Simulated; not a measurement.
**Single-point calculation of Zr$_{4}$HSe$_{8}$**

System: Zr$_{4}$HSe$_{8}$ (slab, 13 atoms in the cell).
Method: DFT PBE+D3(BJ), scalar-relativistic, plane waves, PAW, no spin polarisation.

The structure derives from an entry of the Crystallography Open Database. It belongs to a series of runs on one base structure; here: H at a top Se site, density for the difference. Figures and captions count atoms from 1; the log counts them from 0 in places.

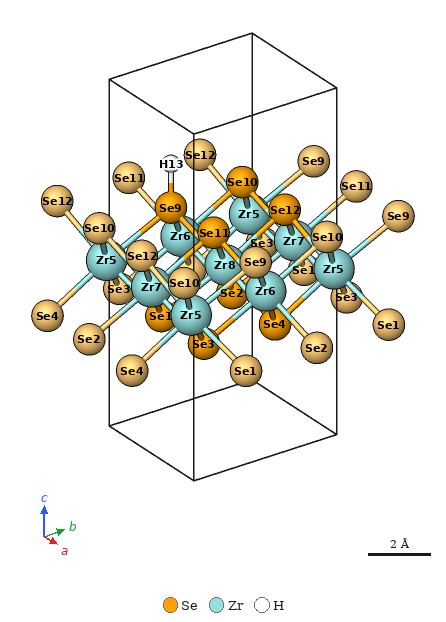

Fig. 1: The structure (ball-and-stick view of the cell of the calculation, with the vacuum cut short, seen slightly off an axis; neighbours outside the cell are drawn fainter; atoms are numbered from 1 in the order of the input). Near neighbours in the crystal (not all of them lie inside the picture): Se has 3 Zr at 2.66 to 2.71 Å; Zr has 6 Se at 2.66 to 2.75 Å; Se has 1 H at 1.48 Å and 3 Zr at 2.75 Å; H has 1 Se at 1.48 Å.

### Summary

```json
{"quantity": "outcome", "value": "converged"}
{"quantity": "electrons treated", "value": "177"}
{"quantity": "free energy", "value": "−60522.4277 eV"}
{"quantity": "work function, top face", "value": "4.33 eV"}
{"quantity": "work function, bottom face", "value": "4.96 eV"}
{"quantity": "Fermi energy", "value": "−0.537 eV"}
{"quantity": "gap on the k-point mesh", "value": "none (metallic)"}
{"quantity": "work function (upper face)", "value": "4.33 eV"}
{"quantity": "largest force (length of the vector)", "value": "0.014 eV/Å"}
{"quantity": "hardware", "value": "4 threads of Arm Neoverse V2, 24 GiB of memory available, shared host"}
{"quantity": "wall time", "value": "59 s (CPU time 3.9 min)"}
{"quantity": "peak memory", "value": "3.8 GiB"}
```

### The input
```yaml
crystal:
  lattice:
    - [7.51230105, 0.0, 0.0]
    - [-3.756150525, 6.5058435501, 0.0]
    - [0.0, 0.0, 21.7084801168]
  atoms:
    - { symbol: Se, position: [0.3320959008, 0.1679040992, 0.3936424331] }
    - { symbol: Se, position: [0.3320959008, 0.6641918016, 0.3936424331] }
    - { symbol: Se, position: [0.8358081984, 0.1679040992, 0.3936424331] }
    - { symbol: Se, position: [0.8333333333, 0.6666666667, 0.3874792429] }
    - { symbol: Zr, position: [-0.0072019477, -0.0144038953, 0.4644633215] }
    - { symbol: Zr, position: [-0.0072019477, 0.5072019477, 0.4644633215] }
    - { symbol: Zr, position: [0.5, 0.0, 0.4653805809] }
    - { symbol: Zr, position: [0.5144038953, 0.5072019477, 0.4644633215] }
    - { symbol: Se, position: [0.1666666667, 0.3333333333, 0.5364706792] }
    - { symbol: Se, position: [0.1654858885, 0.8327429442, 0.5399996234] }
    - { symbol: Se, position: [0.6672570557, 0.3345141115, 0.5399996234] }
    - { symbol: Se, position: [0.6672570557, 0.8327429442, 0.5399996234] }
    - { symbol: H, position: [0.1666666667, 0.3333333333, 0.6046889498] }
basis:
  ecutwfc: 600.0
  fft_grid_basis: typed
kpoints:
  mp_grid: { grid: [6, 6, 1] }
hamiltonian:
  xc: pbe
  dispersion: d3bj
  pseudopotentials: { kind: paw }
scf:
  occupations: { method: gaussian, width: 0.05 }
output:
  forces: true
  eigenvalues: true
  write_density: true
  volumetric_format: npy
  bader: true
efield:
  axis: 3
  dipole_correction: true
  ramp_width: 0.04
checkpoint:
  read: start.run
  write: ck
  compress: false
  write_wavefunctions: false
  write_every: 100000
```

Run as:
```bash
dft run input.yaml --threads 4 --pin off --max-ram 8847MiB --backend cpu --events-out ev --progress --plain --runs-dir out
```

### What the program printed
```
Warning: checkpoint.read: spin treatment differs: saved collinear, current unpolarized; the saved charge density seeds this run and the saved magnetisation is not carried: this deck is unpolarised; the saved density holds an absolute magnetisation of 2.6e-5 μB; saved orbitals and DFT+U occupations are not carried; the saved PAW projector densities are carried summed over spin
Engine: dft, aarch64-unknown-linux-gnu
Pseudopotentials: kind: paw
Pseudopotential: Se, paw, valence charge 16, recommended cutoff 420 eV (normal), Se.paw
Pseudopotential: Zr, paw, valence charge 12, recommended cutoff 420 eV (normal), Zr.paw
Pseudopotential: H, paw, valence charge 1, recommended cutoff 420 eV (normal), H.paw
Functional definition: PBE
  parameter kappa = 0.804
  parameter beta = 0.06672455060314922
  exchange = pbe_x(kappa = kappa, mu = beta*pi^2/3)
  correlation = pbe_c(beta = beta)
Crystal: 13 atoms, lattice volume = 1060.977 Å³
Basis set: ecut = 600 eV, 35337 PW (Γ), exchange–correlation on 128×128×360 points (8 copies of the dense FFT grid, shifted against one another)
Bands: 107, of which v1, the nominal top of the filled ones, is band 89 counted from 1 (88 counted from 0)
Symmetry: 6 space group operations
Space group: P3m1 (ITA 156), of the structure as read, at distance tolerance 1.0e-4 Å
k-points: 7 of 36 (time reversal used)
Non-local potential: Se, projectors of the file, l = 0: 2, l = 1: 2, l = 2: 3, l = 3: 1
Non-local potential: Zr, projectors of the file, l = 0: 3, l = 1: 2, l = 2: 2, l = 3: 2
Non-local potential: H, projectors of the file, l = 0: 2, l = 1: 1
PAW form: soft (Blöchl's): semilocal exchange-correlation on the pseudo side does not see the compensation charge
PAW one-centre angular grid: Se, 590 points (default); XC on 64 Gauss nodes
PAW one-centre angular grid: Zr, 590 points (default); XC on 64 Gauss nodes
PAW one-centre angular grid: H, 110 points (default); XC on 64 Gauss nodes
Initial density: read from a saved state, or passed on in memory by an earlier SCF of this step, an earlier step, the calling program or the single point that the run made first
Initial wavefunctions: pseudopotential atomic-orbital guess
Functional: x = pbe(κ = 0.804, μ = 0.2195149727645171), c = pbe(β = 0.06672455060314922)
iter 1 solved again at ethr=2.62e-8 eV; its pass at ethr=3.10e-3 eV (dr2=4.64e-5 eV) is discarded
SCF iter   1: F=—  HF=-60522.427722 eV  |F-HF|=—  |Δ(HF+E_count)|=         —  Δρ=1.18e-6  dr2=1.03e-8  ethr=2.62e-8  p=0.169 e·Å  D=2.89e-2 V/Å  ΔV_dip=-0.63 eV  dr2_dipole=1.25e-10  V_vac-E_F(+/−)=4.33/4.96 eV  ⟨swp⟩=5.0  Hψ=5330  notcnv=0
efield: sawtooth ramp at fractional position 0.9800 (handed on by an earlier solve), width 0.0400; the density the first Hamiltonian is built on has a dipole p = 0.169 e·Å; the dipole correction subtracts the counter field D = 2.89e-2 V/Å, which shifts the + side's vacuum level by -0.63 eV against the − side's; the planar-averaged density in the ramp window peaks in size at 7.1e-7 e/Å³
preconditioner: auto → LDOS  [insulator: Δε(μ)=0.085 eV  Ē_g=7.816 eV  σ=0.050 eV  W_gap=0.62  n_scr=162 (ndim 8)  ℏωp=9.2 eV  f_vac=0.692  D(μ)=6.30/eV (n_scr^D=24)  ε∞_Penn≈2.4  β→1.0]
SCF iter   2: F=-60522.427723 eV  HF=-60522.427723 eV  |F-HF|=1.65e-9  |Δ(HF+E_count)|=   9.23e-7  Δρ=5.06e-7  dr2=6.32e-9  ethr=5.85e-12  p=0.169 e·Å  D=2.89e-2 V/Å  ΔV_dip=-0.63 eV  dr2_dipole=5.58e-12  V_vac-E_F(+/−)=4.33/4.96 eV  ⟨swp⟩=11.9  Hψ=3455  notcnv=0
SCF 1 converged in 2 iterations: F = -60522.427723 eV  dr2 = 6.32e-9
  greatest PAW one-centre occupation: 1.000 electrons in one spin orbital (limit 2), on the Se atom at site 3 (counted from 0), in its partial waves of l = 2
SCF converged after 2 iterations
Free energy (F): -60522.427723 eV
Harris-Foulkes:  -60522.427723 eV  (|F-HF|=1.65e-9)
Internal energy: -60522.419851 eV  (E = F + TS)
E sigma→0 (E₀):  -60522.423787 eV
Entropy (-TS):   -0.007872 eV (-0.606 meV/atom)
Fermi energy:    -0.537469 eV
Dipole field:    D = 0.028909 V/Å  (p = 0.169501 e·Å, saw-weighted, corrected)
Work function:   Φ+ = 4.3338 eV   Φ− = 4.9613 eV
Levels:          The Fermi level and band energies are counted from a zero that moves with the ramp; work functions are not
--- Per-component energies (eV) ---
  E_band       = -5330.491059
  E_kinetic    = 2295.214025
  E_local      = -145877.841187  (includes V_loc(G=0)·N_el)
  E_nonlocal   = -4452.644933
  E_hartree    = 71415.182744
  E_xc         = -1493.012458
  E_vxc        = -1565.241647  (∫ρ·V_xc dr)
  E_paw        = -27103.013946  (= ΣΔE_a)
  E_vpaw       = 1435.908033  (= ΣTr[D̂ρ^β])
  E_aug_tail   = -0.001116  (compensation charges beyond the density's cutoff)
  E_efield     = 0.002450  (sawtooth field / dipole correction)
  E_vefield    = 3.765283  (∫n·V_field dr)
  E_ewald      = 44697.030813
  E_disp       = -3.336244  (pairwise vdW)
  E_smearing   = -0.007872  (= −TS)
  E_closure    = 0.000000  (closes the sum)
  Σ components = -60522.427723   (vs F -60522.427723, Δ=0.00e0)
--- Forces (eV/Å), atoms counted from 1 ---
  atom   1  Se    -0.00145580     0.00084051     0.00118767
  atom   2  Se     0.00000000    -0.00168101     0.00118767
  atom   3  Se     0.00145580     0.00084051     0.00118767
  atom   4  Se     0.00000000     0.00000000    -0.00464295
  atom   5  Zr     0.00000000     0.00003532     0.00390085
  atom   6  Zr     0.00003059    -0.00001766     0.00390085
  atom   7  Zr    -0.00000000    -0.00000000    -0.01423671
  atom   8  Zr    -0.00003059    -0.00001766     0.00390085
  atom   9  Se     0.00000000    -0.00000000    -0.00040243
  atom  10  Se    -0.00077915    -0.00044984    -0.00051168
  atom  11  Se     0.00000000     0.00089969    -0.00051168
  atom  12  Se     0.00077915    -0.00044984    -0.00051168
  atom  13  H      0.00000000    -0.00000000     0.00555999
  max |Σ_I F_I| component: 8.42e-6 eV/Å
--- Band table (eV; the first three rows and the last of 7) ---
  k-point 0: bands = ["-50.3890", "-50.3783", "-50.3783", "-50.3499", "-49.2248", "-49.1675", "-49.1675", "-49.0340", "-49.0340", "-48.0476", "-48.0476", "-48.0422", "-48.0390", "-48.0390", "-47.9579", "-47.9573", "-47.9573", "-47.9522", "-47.9522", "-47.9518", "-47.9495", "-47.9495", "-47.9491", "-47.9477", "-47.9477", "-47.9472", "-47.9449", "-47.9445", "-47.9445", "-47.9292", "-47.9287", "-47.9287", "-47.9264", "-47.9264", "-47.9261", "-47.9202", "-47.9197", "-47.9197", "-47.9153", "-47.9153", "-47.9145", "-47.9102", "-47.9102", "-47.9097", "-28.5768", "-28.5369", "-28.5369", "-28.4188", "-28.4134", "-28.4134", "-28.3833", "-28.3552", "-28.3552", "-28.3367", "-28.3271", "-28.3271", "-14.9659", "-13.9096", "-13.3270", "-13.2836", "-13.2836", "-13.0711", "-12.9091", "-12.9091", "-7.3602", "-5.7732", "-5.7732", "-5.5926", "-4.9357", "-4.5039", "-4.5039", "-4.1850", "-3.7571", "-3.7571", "-3.6336", "-3.6336", "-3.5367", "-3.5120", "-3.5120", "-3.4809", "-2.7168", "-2.7168", "-2.4576", "-2.3039", "-2.3039", "-2.1639", "-1.1942", "-1.1942", "-1.0210", "-0.6563", "-0.6563", "0.0996", "0.0996", "0.4108", "1.6514", "1.6514", "1.6547", "1.9958", "2.0361", "2.0361", "2.0860", "3.1857", "3.2225", "3.2225", "3.6014", "3.6014", "3.7208"]
  k-point 1: bands = ["-50.3885", "-50.3787", "-50.3783", "-50.3499", "-49.2248", "-49.1675", "-49.1675", "-49.0340", "-49.0340", "-48.0476", "-48.0476", "-48.0422", "-48.0390", "-48.0390", "-47.9579", "-47.9573", "-47.9573", "-47.9522", "-47.9522", "-47.9518", "-47.9495", "-47.9495", "-47.9491", "-47.9477", "-47.9476", "-47.9472", "-47.9449", "-47.9445", "-47.9445", "-47.9292", "-47.9287", "-47.9286", "-47.9264", "-47.9264", "-47.9261", "-47.9201", "-47.9197", "-47.9197", "-47.9153", "-47.9153", "-47.9146", "-47.9102", "-47.9101", "-47.9097", "-28.5683", "-28.5288", "-28.5264", "-28.4187", "-28.4155", "-28.4144", "-28.3881", "-28.3607", "-28.3556", "-28.3397", "-28.3365", "-28.3293", "-14.9511", "-13.8697", "-13.3271", "-13.2835", "-13.2604", "-13.0924", "-12.9660", "-12.9357", "-7.3522", "-5.6586", "-5.6149", "-5.4432", "-4.8792", "-4.5475", "-4.5408", "-4.2809", "-3.8227", "-3.7385", "-3.7170", "-3.6313", "-3.5791", "-3.5191", "-3.4659", "-3.2865", "-2.7807", "-2.7506", "-2.6302", "-2.5499", "-2.2889", "-2.2530", "-1.7518", "-1.4214", "-0.8260", "-0.5016", "-0.3788", "0.1263", "0.3454", "0.5767", "1.4089", "1.5862", "1.6061", "1.8035", "1.9418", "1.9511", "2.4131", "2.8367", "3.1270", "3.2504", "3.3930", "3.4350", "3.6440"]
  k-point 2: bands = ["-50.3874", "-50.3796", "-50.3783", "-50.3501", "-49.2248", "-49.1675", "-49.1675", "-49.0340", "-49.0340", "-48.0476", "-48.0476", "-48.0422", "-48.0390", "-48.0390", "-47.9580", "-47.9573", "-47.9573", "-47.9522", "-47.9522", "-47.9518", "-47.9495", "-47.9495", "-47.9492", "-47.9477", "-47.9476", "-47.9473", "-47.9448", "-47.9446", "-47.9445", "-47.9293", "-47.9287", "-47.9286", "-47.9264", "-47.9264", "-47.9260", "-47.9201", "-47.9198", "-47.9197", "-47.9153", "-47.9153", "-47.9146", "-47.9102", "-47.9101", "-47.9098", "-28.5490", "-28.5087", "-28.4988", "-28.4318", "-28.4224", "-28.4071", "-28.3973", "-28.3796", "-28.3633", "-28.3532", "-28.3382", "-28.3352", "-14.9213", "-13.7538", "-13.3807", "-13.2651", "-13.1965", "-13.1462", "-13.0681", "-13.0064", "-7.3359", "-5.3703", "-5.2388", "-5.0373", "-4.7576", "-4.6225", "-4.5380", "-4.3539", "-4.1209", "-3.8671", "-3.7081", "-3.6777", "-3.5657", "-3.4941", "-3.3867", "-3.3714", "-3.1876", "-2.9723", "-2.7766", "-2.6988", "-2.5716", "-2.2636", "-2.0818", "-1.8016", "-0.6103", "-0.0760", "-0.0079", "0.1057", "0.7568", "0.8555", "1.0063", "1.3769", "1.4590", "1.5679", "1.8636", "1.8691", "2.3030", "2.7222", "2.8115", "2.9630", "3.2283", "3.2805", "3.5036"]
  k-point 6: bands = ["-50.3863", "-50.3803", "-50.3785", "-50.3503", "-49.2248", "-49.1675", "-49.1675", "-49.0340", "-49.0340", "-48.0476", "-48.0476", "-48.0422", "-48.0390", "-48.0390", "-47.9580", "-47.9573", "-47.9572", "-47.9522", "-47.9521", "-47.9518", "-47.9495", "-47.9495", "-47.9492", "-47.9477", "-47.9474", "-47.9474", "-47.9447", "-47.9447", "-47.9445", "-47.9293", "-47.9287", "-47.9286", "-47.9264", "-47.9264", "-47.9260", "-47.9199", "-47.9199", "-47.9197", "-47.9153", "-47.9152", "-47.9146", "-47.9102", "-47.9099", "-47.9099", "-28.5243", "-28.4878", "-28.4670", "-28.4489", "-28.4462", "-28.4146", "-28.3983", "-28.3878", "-28.3610", "-28.3590", "-28.3556", "-28.3361", "-14.8996", "-13.5261", "-13.4760", "-13.3376", "-13.2531", "-13.1716", "-13.0875", "-13.0245", "-7.3231", "-4.9265", "-4.8036", "-4.5964", "-4.5950", "-4.5873", "-4.5246", "-4.4490", "-4.4118", "-4.0934", "-4.0410", "-3.9753", "-3.7483", "-3.3516", "-3.3127", "-3.2924", "-3.2252", "-3.1403", "-2.9137", "-2.9089", "-2.8996", "-2.4468", "-2.1917", "-1.9594", "-0.0436", "0.2509", "0.3031", "0.3922", "0.5372", "0.7114", "0.9658", "1.0482", "1.3942", "1.6086", "1.6493", "1.8094", "2.4376", "2.4945", "2.6529", "2.8583", "3.1510", "3.1531", "3.2624"]
--- Bader charges: 13 sites ---
  site symbol  charge [e]  shift [e]
     0     Se     -0.9628     0.0004
     1     Se     -0.9628     0.0004
     2     Se     -0.9628     0.0004
     3     Se     -0.9539     0.0006
     4     Zr      1.8363     0.0009
     5     Zr      1.8364     0.0009
     6     Zr      1.8721     0.0008
     7     Zr      1.8363     0.0009
     8     Se     -0.5760     0.0026
     9     Se     -0.9846     0.0005
    10     Se     -0.9846     0.0005
    11     Se     -0.9846     0.0005
    12      H     -0.0091     0.0023
  estimated error of the sums over rays = 7.9e-4 e
```

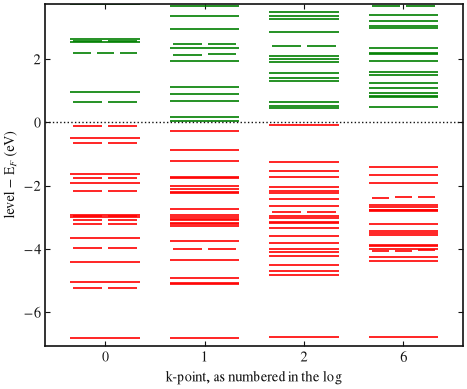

Fig. 2: Kohn–Sham levels near the Fermi level (dotted) at the few k-points that the log prints; levels within 0.02 eV of each other stand side by side. The system is metallic on the full mesh.
